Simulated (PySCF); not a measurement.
# C₃H₆O₂: electronic structure in real space

Aim: take C₃H₆O₂ and analyse its density (charges, bond critical points, surface potential), pull one bond apart with RHF, UHF and CASSCF and probe its ring current by NICS.

Computed with PySCF 2.14.0. Level: levels as typed in each script, gas phase, geometry from GFN2-xTB.

### Step 1. Starting geometry

SMILES `OC1COC1`, 11 atoms, charge 0, spin multiplicity 1.

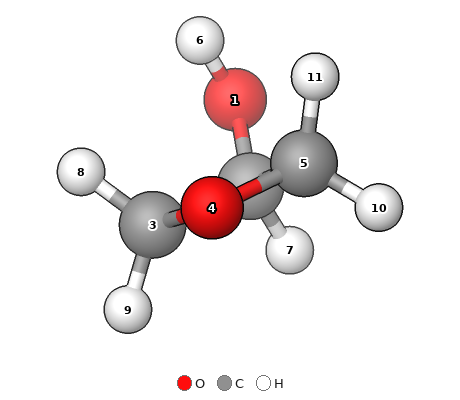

The structure; oxygen red, carbon grey, hydrogen white; atoms are numbered from 1 in the order of the file.

Coordinates:

| atom | x (Å) | y (Å) | z (Å) |
| --- | --- | --- | --- |
| O1 | 1.7761 | -0.0007 | 0.1821 |
| C2 | 0.5469 | -0.0009 | -0.4657 |
| C3 | -0.5066 | 1.0369 | -0.0343 |
| O4 | -1.4492 | 0.0007 | 0.2525 |
| C5 | -0.5079 | -1.0366 | -0.0332 |
| H6 | 1.6351 | 0.0052 | 1.1374 |
| H7 | 0.7690 | -0.0021 | -1.5332 |
| H8 | -0.2392 | 1.6043 | 0.8636 |
| H9 | -0.8659 | 1.7196 | -0.8065 |
| H10 | -0.8680 | -1.7197 | -0.8047 |
| H11 | -0.2412 | -1.6034 | 0.8653 |

### Step 2. Density, bond paths and surface potential (BP86/6-311+g**)

The input, input.py:

```python
import numpy as np
from pyscf import gto, scf, dft
from pyscf.scf import atom_ks, atom_hf
from scipy.linalg import block_diag

def solve(mol, dm0=None, hcore=None):
    mf = (dft.UKS if mol.spin else dft.RKS)(mol, xc='bp86')
    mf.grids.level = 3
    mf = mf.density_fit(auxbasis='def2-universal-jkfit')
    mf.conv_tol, mf.max_cycle = 1e-8, 80
    if hcore is not None:
        mf.get_hcore = lambda *args: hcore
    mf.kernel(dm0)
    if not mf.converged:
        mf = mf.newton().run(mf.mo_coeff, mf.mo_occ, max_cycle=30)
    assert mf.converged, 'SCF not converged'
    return mf

mol = gto.M(atom='''
O      1.77609    -0.00072     0.18214
C      0.54690    -0.00088    -0.46571
C     -0.50658     1.03686    -0.03430
O     -1.44917     0.00067     0.25252
C     -0.50786    -1.03657    -0.03320
H      1.63514     0.00521     1.13740
H      0.76898    -0.00207    -1.53324
H     -0.23916     1.60428     0.86363
H     -0.86586     1.71958    -0.80649
H     -0.86799    -1.71966    -0.80467
H     -0.24115    -1.60337     0.86533
''', basis='6-311+g**', charge=0, spin=0, verbose=4)
mf = solve(mol)
mf.analyze()
# spherically averaged free atoms, for the promolecule
atm = atom_ks.get_atm_nrks(mol, xc='bp86')
pro = block_diag(*[(atm[a[0]][2] * atm[a[0]][3]) @ atm[a[0]][2].T for a in mol._atom])
np.savez('result.npz', e=mf.e_tot, c=mf.mo_coeff, occ=mf.mo_occ, eps=mf.mo_energy, pro=pro, dip=mf.dip_moment(verbose=0), s2=mf.spin_square()[0])
```

Launch:

```sh
$ OMP_NUM_THREADS=1 python input.py
```

The log of the run:

```text
[ENV] PYSCF_TMPDIR <dir>
[ENV] PYSCF_MAX_MEMORY 1375
[INPUT] verbose = 4
[INPUT] num. atoms = 11
[INPUT] num. electrons = 40
[INPUT] charge = 0
[INPUT] spin (= nelec alpha-beta = 2S) = 0
[INPUT] symmetry False subgroup None
[INPUT] Mole.unit = angstrom
[INPUT] Symbol           X                Y                Z      unit          X                Y                Z       unit  Magmom
[INPUT]  1 O      1.776090000000  -0.000720000000   0.182140000000 AA    3.356323672579  -0.001360602810   0.344194716328 Bohr   0.0
[INPUT]  2 C      0.546900000000  -0.000880000000  -0.465710000000 AA    1.033491217525  -0.001662958990  -0.880064353471 Bohr   0.0
[INPUT]  3 C     -0.506580000000   1.036860000000  -0.034300000000 AA   -0.957297460182   1.959381429517  -0.064817606073 Bohr   0.0
[INPUT]  4 O     -1.449170000000   0.000670000000   0.252520000000 AA   -2.738534407936   0.001266116503   0.477193640975 Bohr   0.0
[INPUT]  5 C     -0.507860000000  -1.036570000000  -0.033200000000 AA   -0.959716309622  -1.958833408940  -0.062738907336 Bohr   0.0
[INPUT]  6 H      1.635140000000   0.005210000000   1.137400000000 AA    3.089966775321   0.009845473109   2.149374494080 Bohr   0.0
[INPUT]  7 H      0.768980000000  -0.002070000000  -1.533240000000 AA    1.453161595268  -0.003911733078  -2.897403683228 Bohr   0.0
[INPUT]  8 H     -0.239160000000   1.604280000000   0.863630000000 AA   -0.451946899951   3.031649827117   1.632024172958 Bohr   0.0
[INPUT]  9 H     -0.865860000000   1.719580000000  -0.806490000000 AA   -1.636238262216   3.249535249280  -1.524045222200 Bohr   0.0
[INPUT] 10 H     -0.867990000000  -1.719660000000  -0.804670000000 AA   -1.640263378861  -3.249686427370  -1.520605920654 Bohr   0.0
[INPUT] 11 H     -0.241150000000  -1.603370000000   0.865330000000 AA   -0.455707454939  -3.029930176344   1.635236707370 Bohr   0.0

nuclear repulsion = 187.93642470904
number of shells = 74
number of NR pGTOs = 223
number of NR cGTOs = 146
basis = 6-311+g**
ecp = {}

******** <class 'pyscf.df.df_jk.DFRKS'> ********
method = DFRKS
initial guess = minao
damping factor = 0
level_shift factor = 0
DIIS = <class 'pyscf.scf.diis.CDIIS'>
diis_start_cycle = 1
diis_space = 8
diis_damp = 0
SCF conv_tol = 1e-08
SCF conv_tol_grad = None
SCF max_cycles = 80
direct_scf = False
XC library pyscf.dft.libxc version 7.0.0
    S. Lehtola, C. Steigemann, M. J.T. Oliveira, and M. A.L. Marques.,  SoftwareX 7, 1–5 (2018)
XC functionals = bp86
    A. D. Becke.,  Phys. Rev. A 38, 3098 (1988)
    J. P. Perdew.,  Phys. Rev. B 33, 8822 (1986)
radial grids:
    Treutler-Ahlrichs [JCP 102, 346 (1995); DOI:10.1063/1.469408] (M4) radial grids

becke partition: Becke, JCP 88, 2547 (1988); DOI:10.1063/1.454033
pruning grids: <function nwchem_prune at 0xf1a1c03fb600>
grids dens level: 3
symmetrized grids: False
atomic radii adjust function: <function treutler_atomic_radii_adjust at 0xf1a1c0430540>
small_rho_cutoff = 0
Set gradient conv threshold to 0.0001
Initial guess from minao.
tot grids = 129368
init E= -268.929920770784
  HOMO = -0.323659199873634  LUMO = -0.0464826708430053  gap/eV = 7.54236
cycle= 1 E= -268.251914101916  delta_E= 0.678  |g|= 0.919  |ddm|= 2.79
  HOMO = -0.0788794151292684  LUMO = 0.0103398968810333  gap/eV = 2.42778
cycle= 2 E= -267.691508707388  delta_E= 0.56  |g|= 1.94  |ddm|= 4.14
  HOMO = -0.225788196501335  LUMO = -0.0104538702040112  gap/eV = 5.85955
cycle= 3 E= -268.397959952037  delta_E= -0.706  |g|= 0.176  |ddm|= 3.32
  HOMO = -0.222773986667796  LUMO = -0.0121925803600865  gap/eV = 5.73021
cycle= 4 E= -268.402567936526  delta_E= -0.00461  |g|=  0.1  |ddm|= 0.195
  HOMO = -0.223538629664062  LUMO = -0.00912072649274656  gap/eV = 5.83461
cycle= 5 E= -268.404453603195  delta_E= -0.00189  |g|= 0.0288  |ddm|= 0.0976
  HOMO = -0.220048515044141  LUMO = -0.00942200119162968  gap/eV = 5.73144
cycle= 6 E= -268.404567968716  delta_E= -0.000114  |g|= 0.0125  |ddm|= 0.0349
  HOMO = -0.221389586745214  LUMO = -0.00950629554405944  gap/eV = 5.76564
cycle= 7 E= -268.40460009111  delta_E= -3.21e-05  |g|= 0.00154  |ddm|= 0.0153
  HOMO = -0.221347300217829  LUMO = -0.00948770242753718  gap/eV = 5.76499
cycle= 8 E= -268.404600562334  delta_E= -4.71e-07  |g|= 0.000362  |ddm|= 0.00274
  HOMO = -0.221376443404353  LUMO = -0.00951040509971425  gap/eV = 5.76517
cycle= 9 E= -268.404600592636  delta_E= -3.03e-08  |g|= 8.9e-05  |ddm|= 0.000656
  HOMO = -0.221379734216246  LUMO = -0.00951197835258961  gap/eV = 5.76522
cycle= 10 E= -268.404600594087  delta_E= -1.45e-09  |g|= 3.92e-05  |ddm|= 0.000108
  HOMO = -0.221380702841063  LUMO = -0.00950981777196263  gap/eV = 5.76530
Extra cycle  E= -268.404600593569  delta_E= 5.18e-10  |g|= 6.32e-05  |ddm|= 8.32e-05
converged SCF energy = -268.404600593569
**** SCF Summaries ****
Total Energy =                        -268.404600593568944
Nuclear Repulsion Energy =             187.936424709039699
One-electron Energy =                 -737.458436268080845
Two-electron Energy =                  281.117410965472232
Two-electron Coulomb Energy =          316.887628620368105
DFT Exchange-Correlation Energy =      -35.770217654895887
HOMO-LUMO gap [eV] =                     5.765300440014357
**** MO energy ****
MO #1   energy= -18.7833245618926  occ= 2
MO #2   energy= -18.7704383375011  occ= 2
MO #3   energy= -9.96044906065721  occ= 2
MO #4   energy= -9.94631773031485  occ= 2
MO #5   energy= -9.94616462277198  occ= 2
MO #6   energy= -0.987680225259613 occ= 2
MO #7   energy= -0.957221158107561 occ= 2
MO #8   energy= -0.672055774666372 occ= 2
MO #9   energy= -0.646618182188043 occ= 2
MO #10  energy= -0.547991720829572 occ= 2
MO #11  energy= -0.485511253800565 occ= 2
MO #12  energy= -0.46954229799281  occ= 2
MO #13  energy= -0.429725250644804 occ= 2
MO #14  energy= -0.37810347147762  occ= 2
MO #15  energy= -0.375523404451715 occ= 2
MO #16  energy= -0.359680068831942 occ= 2
MO #17  energy= -0.344235122220754 occ= 2
MO #18  energy= -0.268725513133553 occ= 2
MO #19  energy= -0.243175978374623 occ= 2
MO #20  energy= -0.221380702841063 occ= 2
MO #21  energy= -0.00950981777196263 occ= 0
MO #22  energy= 5.7902984939729e-06 occ= 0
MO #23  energy= 0.0110193460735195 occ= 0
MO #24  energy= 0.022231552743611  occ= 0
MO #25  energy= 0.039478329123939  occ= 0
MO #26  energy= 0.0554023111833098 occ= 0
MO #27  energy= 0.0594531643807405 occ= 0
MO #28  energy= 0.0680313484095552 occ= 0
MO #29  energy= 0.0714018488183065 occ= 0
MO #30  energy= 0.105393111663126  occ= 0
MO #31  energy= 0.107943059215255  occ= 0
MO #32  energy= 0.11385516389252   occ= 0
MO #33  energy= 0.114085294907946  occ= 0
MO #34  energy= 0.138437541519788  occ= 0
MO #35  energy= 0.143847712439445  occ= 0
MO #36  energy= 0.163166355293713  occ= 0
MO #37  energy= 0.173306189883277  occ= 0
MO #38  energy= 0.180744052114642  occ= 0
MO #39  energy= 0.190725173739632  occ= 0
MO #40  energy= 0.198727134356611  occ= 0
MO #41  energy= 0.224190056674784  occ= 0
MO #42  energy= 0.236795079141523  occ= 0
MO #43  energy= 0.240749017431092  occ= 0
MO #44  energy= 0.243721333234333  occ= 0
MO #45  energy= 0.247429154682812  occ= 0
MO #46  energy= 0.25637068916178   occ= 0
MO #47  energy= 0.283411033824463  occ= 0
MO #48  energy= 0.290181492670037  occ= 0
MO #49  energy= 0.304879458217457  occ= 0
MO #50  energy= 0.327169069226912  occ= 0
MO #51  energy= 0.352256571428491  occ= 0
MO #52  energy= 0.409294532435605  occ= 0
MO #53  energy= 0.414780251269037  occ= 0
MO #54  energy= 0.456308225421005  occ= 0
MO #55  energy= 0.46059339999809   occ= 0
MO #56  energy= 0.506248080866535  occ= 0
MO #57  energy= 0.509355288578705  occ= 0
MO #58  energy= 0.531646166017623  occ= 0
...
pop of  5 H 2px           0.00160
pop of  5 H 2py           0.00287
pop of  5 H 2pz           0.00108
pop of  6 H 1s            0.86734
pop of  6 H 2s            0.00600
pop of  6 H 3s            0.00306
pop of  6 H 2px           0.00026
pop of  6 H 2py           0.00013
pop of  6 H 2pz           0.00073
pop of  7 H 1s            0.88905
pop of  7 H 2s            0.00581
pop of  7 H 3s            0.00295
pop of  7 H 2px           0.00019
pop of  7 H 2py           0.00036
pop of  7 H 2pz           0.00062
pop of  8 H 1s            0.87779
pop of  8 H 2s            0.00607
pop of  8 H 3s            0.00304
pop of  8 H 2px           0.00035
pop of  8 H 2py           0.00036
pop of  8 H 2pz           0.00043
pop of  9 H 1s            0.87788
pop of  9 H 2s            0.00606
pop of  9 H 3s            0.00304
pop of  9 H 2px           0.00035
pop of  9 H 2py           0.00036
pop of  9 H 2pz           0.00043
pop of  10 H 1s           0.88896
pop of  10 H 2s           0.00582
pop of  10 H 3s           0.00295
pop of  10 H 2px          0.00019
pop of  10 H 2py          0.00036
pop of  10 H 2pz          0.00062
 ** Mulliken atomic charges  **
charge of    0O =     -0.50644
charge of    1C =      0.09066
charge of    2C =     -0.03197
charge of    3O =     -0.39628
charge of    4C =     -0.03194
charge of    5H =      0.32755
charge of    6H =      0.12247
charge of    7H =      0.10102
charge of    8H =      0.11196
charge of    9H =      0.11187
charge of   10H =      0.10110
Dipole moment(X, Y, Z, Debye):  0.36940,  0.00856,  0.16853
Spherically averaged atomic KS for {'C', 'H', 'O'}

******** <class 'pyscf.scf.atom_ks.AtomSphAverageRKS'> ********
method = AtomSphAverageRKS
initial guess = vsap
damping factor = 0
level_shift factor = 0
diis_start_cycle = 1
diis_space = 12
SCF conv_tol = 1e-09
SCF conv_tol_grad = None
SCF max_cycles = 50
direct_scf = True
direct_scf_tol = 1e-13
XC library pyscf.dft.libxc version 7.0.0
    S. Lehtola, C. Steigemann, M. J.T. Oliveira, and M. A.L. Marques.,  SoftwareX 7, 1–5 (2018)
XC functionals = bp86
    A. D. Becke.,  Phys. Rev. A 38, 3098 (1988)
    J. P. Perdew.,  Phys. Rev. B 33, 8822 (1986)
radial grids:
    Treutler-Ahlrichs [JCP 102, 346 (1995); DOI:10.1063/1.469408] (M4) radial grids

becke partition: Becke, JCP 88, 2547 (1988); DOI:10.1063/1.454033
pruning grids: <function nwchem_prune at 0xf1a1c03fb600>
grids dens level: 3
symmetrized grids: False
atomic radii adjust function: <function treutler_atomic_radii_adjust at 0xf1a1c0430540>
User specified grid scheme (100, 434)
small_rho_cutoff = 0
Set gradient conv threshold to 3.16228e-05
tot grids = 24752
init E= 112.928641460087
cycle= 1 E= 112.926779453726  delta_E= -0.00186  |g|=    0  |ddm|= 0.124
cycle= 2 E= 112.927695613042  delta_E= 0.000916  |g|=    0  |ddm|= 0.112
cycle= 3 E= 112.924456681099  delta_E= -0.00324  |g|=    0  |ddm|= 0.0559
cycle= 4 E= 112.924462454072  delta_E= 5.77e-06  |g|=    0  |ddm|= 0.00943
cycle= 5 E= 112.924439945484  delta_E= -2.25e-05  |g|=    0  |ddm|= 0.00471
cycle= 6 E= 112.924439982533  delta_E= 3.7e-08  |g|=    0  |ddm|= 0.000749
cycle= 7 E= 112.924439839754  delta_E= -1.43e-07  |g|=    0  |ddm|= 0.000375
cycle= 8 E= 112.924439839994  delta_E= 2.4e-10  |g|=    0  |ddm|= 6.03e-05
Extra cycle  E= 112.924439840317  delta_E= 3.24e-10  |g|=    0  |ddm|= 7e-05
Atomic HF for atom  O  converged. SCF energy = 112.924439840317

******** <class 'pyscf.scf.atom_ks.AtomSphAverageRKS'> ********
method = AtomSphAverageRKS
initial guess = vsap
damping factor = 0
level_shift factor = 0
diis_start_cycle = 1
diis_space = 12
SCF conv_tol = 1e-09
SCF conv_tol_grad = None
SCF max_cycles = 50
direct_scf = True
direct_scf_tol = 1e-13
XC library pyscf.dft.libxc version 7.0.0
    S. Lehtola, C. Steigemann, M. J.T. Oliveira, and M. A.L. Marques.,  SoftwareX 7, 1–5 (2018)
XC functionals = bp86
    A. D. Becke.,  Phys. Rev. A 38, 3098 (1988)
    J. P. Perdew.,  Phys. Rev. B 33, 8822 (1986)
radial grids:
    Treutler-Ahlrichs [JCP 102, 346 (1995); DOI:10.1063/1.469408] (M4) radial grids

becke partition: Becke, JCP 88, 2547 (1988); DOI:10.1063/1.454033
pruning grids: <function nwchem_prune at 0xf1a1c03fb600>
grids dens level: 3
symmetrized grids: False
atomic radii adjust function: <function treutler_atomic_radii_adjust at 0xf1a1c0430540>
User specified grid scheme (100, 434)
small_rho_cutoff = 0
Set gradient conv threshold to 3.16228e-05
tot grids = 24752
init E= 150.228209440173
cycle= 1 E= 150.18652766128  delta_E= -0.0417  |g|=    0  |ddm|= 0.714
cycle= 2 E= 150.175109263883  delta_E= -0.0114  |g|=    0  |ddm|= 0.639
cycle= 3 E= 150.142254345831  delta_E= -0.0329  |g|=    0  |ddm|= 0.305
cycle= 4 E= 150.142129587008  delta_E= -0.000125  |g|=    0  |ddm|= 0.0545
cycle= 5 E= 150.141900796298  delta_E= -0.000229  |g|=    0  |ddm|= 0.0276
cycle= 6 E= 150.141899592441  delta_E= -1.2e-06  |g|=    0  |ddm|= 0.00552
cycle= 7 E= 150.141897311264  delta_E= -2.28e-06  |g|=    0  |ddm|= 0.00275
cycle= 8 E= 150.141897300442  delta_E= -1.08e-08  |g|=    0  |ddm|= 0.000522
cycle= 9 E= 150.141897279978  delta_E= -2.05e-08  |g|=    0  |ddm|= 0.000261
cycle= 10 E= 150.141897279881  delta_E= -9.71e-11  |g|=    0  |ddm|= 4.94e-05
Extra cycle  E= 150.141897279817  delta_E= -6.38e-11  |g|=    0  |ddm|= 4e-05
Atomic HF for atom  C  converged. SCF energy = 150.141897279817

******** <class 'pyscf.scf.atom_ks.AtomSphAverageRKS'> ********
method = AtomSphAverageRKS
initial guess = vsap
damping factor = 0
level_shift factor = 0
diis_start_cycle = 1
diis_space = 12
SCF conv_tol = 1e-09
SCF conv_tol_grad = None
SCF max_cycles = 50
direct_scf = True
direct_scf_tol = 1e-13
XC library pyscf.dft.libxc version 7.0.0
    S. Lehtola, C. Steigemann, M. J.T. Oliveira, and M. A.L. Marques.,  SoftwareX 7, 1–5 (2018)
XC functionals = bp86
    A. D. Becke.,  Phys. Rev. A 38, 3098 (1988)
    J. P. Perdew.,  Phys. Rev. B 33, 8822 (1986)
radial grids:
    Treutler-Ahlrichs [JCP 102, 346 (1995); DOI:10.1063/1.469408] (M4) radial grids

becke partition: Becke, JCP 88, 2547 (1988); DOI:10.1063/1.454033
pruning grids: <function nwchem_prune at 0xf1a1c03fb600>
grids dens level: 3
symmetrized grids: False
atomic radii adjust function: <function treutler_atomic_radii_adjust at 0xf1a1c0430540>
User specified grid scheme (100, 434)
small_rho_cutoff = 0
Set gradient conv threshold to 3.16228e-05
tot grids = 26240
init E= 187.485589896055
cycle= 1 E= 187.471743698213  delta_E= -0.0138  |g|=    0  |ddm|= 0.331
cycle= 2 E= 187.471414793852  delta_E= -0.000329  |g|=    0  |ddm|= 0.0425
cycle= 3 E= 187.471406852045  delta_E= -7.94e-06  |g|=    0  |ddm|= 0.00675
cycle= 4 E= 187.471406659917  delta_E= -1.92e-07  |g|=    0  |ddm|= 0.00105
cycle= 5 E= 187.47140665527  delta_E= -4.65e-09  |g|=    0  |ddm|= 0.000163
cycle= 6 E= 187.471406655174  delta_E= -9.52e-11  |g|=    0  |ddm|= 1.28e-05
Extra cycle  E= 187.471406655155  delta_E= -1.95e-11  |g|=    0  |ddm|= 1.06e-05
Atomic HF for atom  H  converged. SCF energy = 187.471406655155
```

Wall time 19 s (1 thread of Arm Neoverse V2, shared host); peak memory 0.52 GiB.

The free atoms at the end serve only for the promolecule density; their printed energies are not used.

[end of part 1 of 3]
